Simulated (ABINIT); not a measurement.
## Positron calculation, with input and output: MgTl (part 1 of 2)

System: MgTl (Pm-3m, 2 atoms in the cell).
Method: Kohn-Sham DFT of a periodic cell, PBEsol, JTH PAW PBE v2.0 sp, no spin polarisation (ABINIT 10.8.3).

The structure derives from an entry of the Crystallography Open Database.

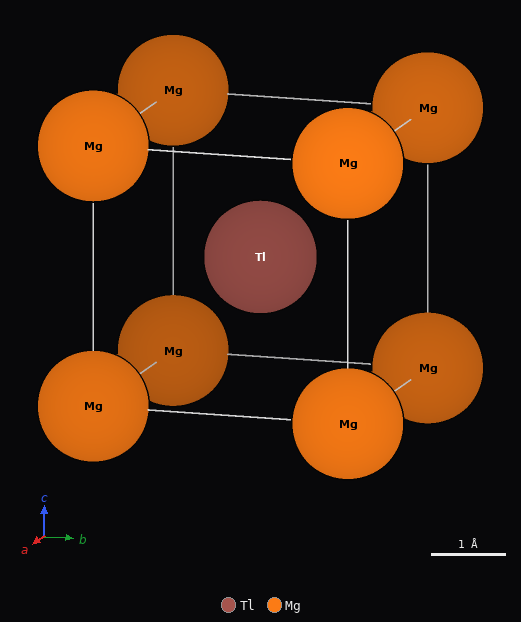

The input geometry (spheres-only view of the cell of the calculation, seen slightly off an axis). An atom can appear more than once, as a periodic image.

Input:
```
# Datasets
ndtset 2

# Pseudopotentials
pp_dirpath "./"
pseudos "Tl.GGA_PBE-JTH_sp.xml, Mg.GGA_PBE-JTH.xml"

# Structure
acell 6.8559263801 6.8559263801 6.8559263801
rprim
     1.0000000000     0.0000000000     0.0000000000
     0.0000000000     1.0000000000     0.0000000000
     0.0000000000     0.0000000000     1.0000000000
ntypat 2
znucl 81 12
natom 2
typat 1 2
xred
            1/2            1/2            1/2
            0.0            0.0            0.0

# Plane-wave basis
ecut 14.0
pawecutdg 28.0

# Exchange and correlation
ixc -116133

# SCF cycle
nstep 80

# Output
iomode 3
prteig 0
prtebands 0
prtwf 0

# Dataset 1: electrons
kptopt1 1
ngkpt1 5 5 5
nshiftk1 1
shiftk1 0.0 0.0 0.0
nband1 11
occopt1 6
tsmear1 0.00734986
tolvrs1 1.0e-10
prtden1 1

# Dataset 2: positron in the electrons' density
positron2 1
ixcpositron2 3
getden2 1
kptopt2 0
nkpt2 1
kpt2 0.0 0.0 0.0
nband2 1
occopt2 2
occ2 1.0
posocc2 1.0
toldfe2 1.0e-7
nline2 10
nnsclo2 2
optforces2 0
optstress2 0
prtden2 0
```

Run on 1 thread of Intel Xeon (Granite Rapids), 32 GiB of memory available, shared host.

Launched with:
```bash
abinit run.abi > log 2>&1
```

The program's output:
```
.Version 10.8.3 of ABINIT
 DATASET    1 : space group Pm -3 m (#221); Bravais cP (primitive cubic)
================================================================================
 Values of the parameters that define the memory need for DATASET  1.
     intxc =       0    ionmov =       0      iscf =      17    lmnmax =       8
     lnmax =       4     mgfft =      24  mpssoang =       2    mqgrid =    3001
     natom =       2  nloc_mem =       2    nspden =       1   nspinor =       1
    nsppol =       1      nsym =      48    n1xccc =       1    ntypat =       2
    occopt =       6   xclevel =       2
       mpw =         814          nfft =       13824          nkpt =          10
 PAW method is used; the additional fine FFT grid is defined by:
   mgfftf=        36    nfftf =     46656
================================================================================
================================================================================

 DATASET    2 : space group Pm -3 m (#221); Bravais cP (primitive cubic)
================================================================================
 Values of the parameters that define the memory need for DATASET  2.
     intxc =       0    ionmov =       0      iscf =      17    lmnmax =       8
     lnmax =       4     mgfft =      24  mpssoang =       2    mqgrid =    3001
     natom =       2  nloc_mem =       2    nspden =       1   nspinor =       1
    nsppol =       1      nsym =      48    n1xccc =       1    ntypat =       2
    occopt =       2   xclevel =       2
       mpw =         400          nfft =       13824          nkpt =           1
 PAW method is used; the additional fine FFT grid is defined by:
   mgfftf=        36    nfftf =     46656
================================================================================
================================================================================

--------------------------------------------------------------------------------
------------- Echo of variables that govern the present computation ------------
--------------------------------------------------------------------------------
 -outvars: echo values of preprocessed input variables --------
            acell      6.8559263801E+00  6.8559263801E+00  6.8559263801E+00 Bohr
              amu      2.04383300E+02  2.43050000E+01
             ecut      1.40000000E+01 Hartree
           getden1          0
           getden2          1
              ixc     -116133
      ixcpositron1          1
      ixcpositron2          3
           jdtset        1    2
           kptopt1          1
           kptopt2          0
         kptrlatt        5    0    0      0    5    0      0    0    5
          kptrlen1     3.42796319E+01
          kptrlen2     3.00000000E+01
            natom           2
            nband1         11
            nband2          1
           ndtset           2
            ngfft          24      24      24
          ngfftdg          36      36      36
             nkpt1         10
             nkpt2          1
            nline1          4
            nline2         10
           nnsclo1          0
           nnsclo2          2
            nstep          80
             nsym          48
           ntypat           2
           occopt1          6
           occopt2          2
        optforces1          2
        optforces2          0
        optstress1          1
        optstress2          0
        pawecutdg      2.80000000E+01 Hartree
         positron1          0
         positron2          1
           prtden1          1
           prtden2          0
        prtebands           0
           prteig           0
            prtwf           0
           shiftk1     0.00000000E+00  0.00000000E+00  0.00000000E+00
           shiftk2     5.00000000E-01  5.00000000E-01  5.00000000E-01
          spgroup         221
           toldfe1     0.00000000E+00 Hartree
           toldfe2     1.00000000E-07 Hartree
           tolvrs1     1.00000000E-10
           tolvrs2     0.00000000E+00
           tsmear1     7.34986000E-03 Hartree
           tsmear2     1.00000000E-02 Hartree
            typat      1  2
           useylm           1
           xangst      1.8139999988E+00  1.8139999988E+00  1.8139999988E+00
                       0.0000000000E+00  0.0000000000E+00  0.0000000000E+00
            xcart      3.4279631900E+00  3.4279631900E+00  3.4279631900E+00
                       0.0000000000E+00  0.0000000000E+00  0.0000000000E+00
             xred      5.0000000000E-01  5.0000000000E-01  5.0000000000E-01
                       0.0000000000E+00  0.0000000000E+00  0.0000000000E+00
            znucl       81.00000   12.00000

================================================================================

 chkinp: Checking input parameters for consistency, jdtset=   1.

 chkinp: Checking input parameters for consistency, jdtset=   2.

================================================================================
== DATASET  1 ==================================================================

--- !DatasetInfo
iteration_state: {dtset: 1, }
dimensions: {natom: 2, nkpt: 10, mband: 11, nsppol: 1, nspinor: 1, nspden: 1, mpw: 814, }
cutoff_energies: {ecut:  14.0, pawecutdg:  28.0, }
electrons: {nelect:   1.30000000E+01, charge:   0.00000000E+00, occopt:   6.00000000E+00, tsmear:   7.34986000E-03, }
meta: {optdriver: 0, ionmov: 0, optcell: 0, iscf: 17, paral_kgb: 0, }
...

 Real(R)+Recip(G) space primitive vectors, cartesian coordinates (Bohr,Bohr^-1):
 R(1)=  6.8559264  0.0000000  0.0000000  G(1)=  0.1458592  0.0000000  0.0000000
 R(2)=  0.0000000  6.8559264  0.0000000  G(2)=  0.0000000  0.1458592  0.0000000
 R(3)=  0.0000000  0.0000000  6.8559264  G(3)=  0.0000000  0.0000000  0.1458592
 Unit cell volume ucvol=  3.2225409E+02 bohr^3
 Angles (23,13,12)=  9.00000000E+01  9.00000000E+01  9.00000000E+01 degrees

 Coarse grid specifications (used for wave-functions):

 getcut: wavevector=  0.0000  0.0000  0.0000  ngfft=  24  24  24
         ecut(hartree)=     14.000   => boxcut(ratio)=   2.07834

 Fine grid specifications (used for densities):

 getcut: wavevector=  0.0000  0.0000  0.0000  ngfft=  36  36  36
         ecut(hartree)=     28.000   => boxcut(ratio)=   2.20441

 getcut : COMMENT -
  Note that boxcut > 2.2 ; recall that boxcut=Gcut(box)/Gcut(sphere) = 2
  is sufficient for exact treatment of convolution.
  Such a large boxcut is a waste : you could raise ecut
  e.g. ecut=   34.015939 Hartrees makes boxcut=2

--- Pseudopotential description ------------------------------------------------
- pspini: atom type   1  psp file is ./Tl.GGA_PBE-JTH_sp.xml
 Pseudopotential format is: paw10
 basis_size (lnmax)=  4 (lmn_size=  8), orbitals=   0   0   1   1
 Spheres core radius: rc_sph= 2.90164536
 Shapefunction is SIN type: shapef(r)=[sin(pi*r/rshp)/(pi*r/rshp)]**2
 Radius for shape functions =  2.20344523
 Compensation charge density is not taken into account in XC energy/potential

- pspini: atom type   2  psp file is ./Mg.GGA_PBE-JTH.xml
 Pseudopotential format is: paw10
 basis_size (lnmax)=  4 (lmn_size=  8), orbitals=   0   0   1   1
 Spheres core radius: rc_sph= 1.90157919
 Shapefunction is SIN type: shapef(r)=[sin(pi*r/rshp)/(pi*r/rshp)]**2
 Radius for shape functions =  1.70710089
 Compensation charge density is not taken into account in XC energy/potential

   3.17459105E+03                                ecore*ucvol(ha*bohr**3)
--------------------------------------------------------------------------------

================================================================================

--- !BeginCycle
iteration_state: {dtset: 1, }
solver: {iscf: 17, nstep: 80, nline: 4, wfoptalg: 10, }
tolerances: {tolvrs: 1.00E-10, }
...

     iter   Etot(hartree)      deltaE(h)  residm     nres2
 ETOT  1  -64.991650768184    -6.499E+01 1.355E+01 6.306E-01
 ETOT  2  -65.659719945208    -6.681E-01 1.109E-01 2.274E-01
 ETOT  3  -65.655439276982     4.281E-03 2.316E-02 4.308E-02
 ETOT  4  -65.654788664209     6.506E-04 1.479E-02 1.631E-03
 ETOT  5  -65.654792202739    -3.539E-06 4.181E-03 2.136E-04
 ETOT  6  -65.654788251249     3.951E-06 1.551E-03 2.341E-05
 ETOT  7  -65.654787864841     3.864E-07 4.594E-04 2.987E-07
 ETOT  8  -65.654787866503    -1.662E-09 3.429E-04 4.371E-09
 ETOT  9  -65.654787866601    -9.769E-11 2.821E-04 5.201E-10
 ETOT 10  -65.654787866604    -3.070E-12 2.622E-04 2.061E-11

 At SCF step   10       nres2   =  2.06E-11 < tolvrs=  1.00E-10 =>converged.

 Cartesian components of stress tensor (hartree/bohr^3)
  sigma(1 1)= -1.27565808E-05  sigma(3 2)=  0.00000000E+00
  sigma(2 2)= -1.27565808E-05  sigma(3 1)=  0.00000000E+00
  sigma(3 3)= -1.27565808E-05  sigma(2 1)=  0.00000000E+00

--- !ResultsGS
iteration_state: {dtset: 1, }
comment   : Summary of ground state results
lattice_vectors:
- [  6.8559264,   0.0000000,   0.0000000, ]
- [  0.0000000,   6.8559264,   0.0000000, ]
- [  0.0000000,   0.0000000,   6.8559264, ]
lattice_lengths: [   6.85593,    6.85593,    6.85593, ]
lattice_angles: [ 90.000,  90.000,  90.000, ] # degrees, (23, 13, 12)
lattice_volume:   3.2225409E+02
convergence: {deltae: -3.070E-12, res2:  2.061E-11, residm:  2.622E-04, diffor: null, }
etotal    :  -6.56547879E+01
entropy   :   0.00000000E+00
fermie    :  -5.47511033E-01
cartesian_stress_tensor: # hartree/bohr^3
- [ -1.27565808E-05,   0.00000000E+00,   0.00000000E+00, ]
- [  0.00000000E+00,  -1.27565808E-05,   0.00000000E+00, ]
- [  0.00000000E+00,   0.00000000E+00,  -1.27565808E-05, ]
pressure_GPa:   3.7531E-01
xred      :
- [  5.0000E-01,   5.0000E-01,   5.0000E-01, Tl]
- [  0.0000E+00,   0.0000E+00,   0.0000E+00, Mg]
cartesian_forces: # hartree/bohr
- [ -0.00000000E+00,  -0.00000000E+00,  -0.00000000E+00, ]
- [ -0.00000000E+00,  -0.00000000E+00,  -0.00000000E+00, ]
force_length_stats: {min:   0.00000000E+00, max:   0.00000000E+00, mean:   0.00000000E+00, }
...

 Integrated electronic density in atomic spheres:
 ------------------------------------------------
 Atom  Sphere_radius  Integrated_density
    1        2.90165          2.19289267
    2        1.90158          8.19391652

================================================================================

 ----iterations are completed or convergence reached----

 Mean square residual over all n,k,spin=   32.886E-07; max=  26.218E-05
 reduced coordinates (array xred) for    2 atoms
       0.500000000000      0.500000000000      0.500000000000
       0.000000000000      0.000000000000      0.000000000000
 rms dE/dt=  0.0000E+00; max dE/dt=  0.0000E+00; dE/dt below (all hartree)
    1       0.000000000000      0.000000000000      0.000000000000
    2       0.000000000000      0.000000000000      0.000000000000

 cartesian coordinates (angstrom) at end:
    1      1.81399999875817     1.81399999875817     1.81399999875817
    2      0.00000000000000     0.00000000000000     0.00000000000000

 cartesian forces (hartree/bohr) at end:
    1     -0.00000000000000    -0.00000000000000    -0.00000000000000
    2     -0.00000000000000    -0.00000000000000    -0.00000000000000
 frms,max,avg= 0.0000000E+00 0.0000000E+00   0.000E+00  0.000E+00  0.000E+00 h/b
```

Time and hardware: the ABINIT run behind this (2 atoms in its input) took 3.1 s on one thread of Intel Xeon 6975P-C (Granite Rapids). The machine was shared with other jobs, which can slow a run.
